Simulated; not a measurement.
# Thermal expansion of NaH

NaH (space group Fm3̄m, No. 225), with a = 4.718 Å. Computed with PBE+D3(BJ) phonons from the program in the quasi-harmonic approximation.

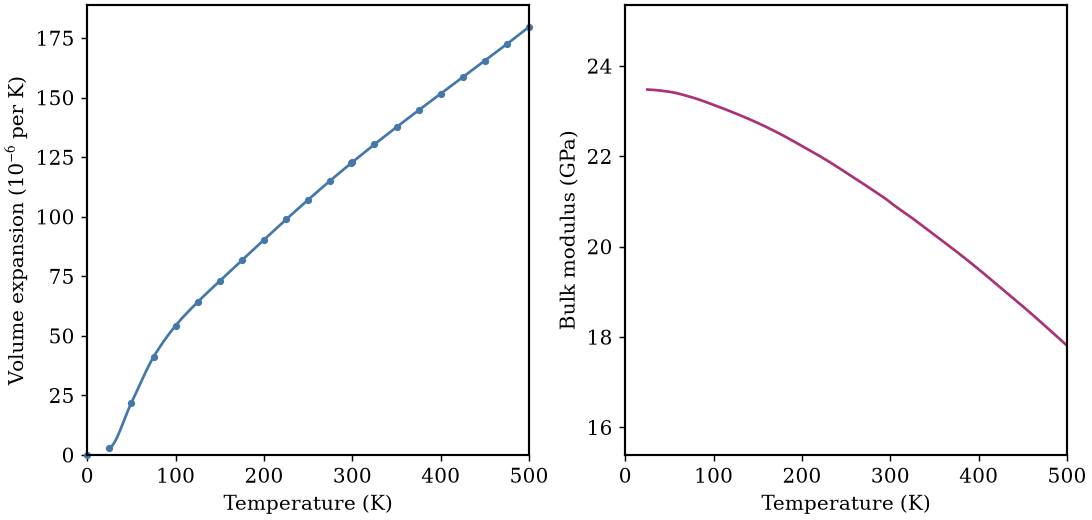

At 300 K the volume grows by 123.0 × 10⁻⁶ per kelvin, which is 41.0 × 10⁻⁶ for a length. The bulk modulus falls from 23.5 GPa near 0 K to 17.8 GPa at 500 K. The quasi-harmonic approximation behind this lets the phonons depend on the volume and on nothing else, which fails near melting.

The run (DFPT phonons and thermal expansion, PBE+D3(BJ), NaH, 2 atoms, k-mesh 8×8×8, cutoff 487.2 eV, q-mesh 4×4×4) took 2.9 min on 4 threads of Intel Xeon Platinum 8488C (Sapphire Rapids), shared host.
